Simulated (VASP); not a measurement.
# Electronic density of states of TaGe₂

TaGe₂ (space group P6₂22, No. 180), a = 4.968 Å and c = 6.740 Å. Computed with r²SCAN in VASP (a plane-wave cutoff of 450 eV and 11 × 11 × 7 k-points). The cell was relaxed with r²SCAN. Zero is the Fermi level.

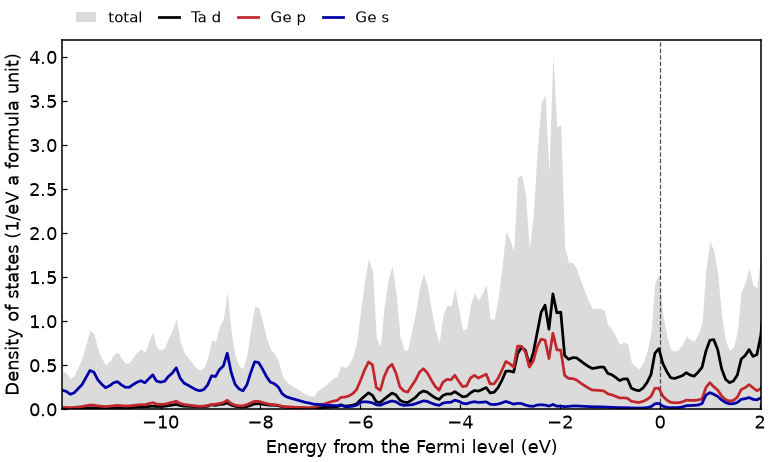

The density of states at the Fermi level is 1.4 per eV and formula unit. Free of electron–phonon enhancement, the electronic heat capacity that goes with it has γ = 3.2 mJ/(mol K²). What lies between the atoms' spheres is in the total alone. Spin–orbit coupling is left out; with Ta in the crystal it would split and shift some of these bands.

The run (VASP, SCF and DOS, r2SCAN, TaGe2, 9 atoms, k-mesh 11×11×7, cutoff 450 eV) took 9.7 min on 2 MPI ranks of Intel Xeon 6975P-C (Granite Rapids), shared host.
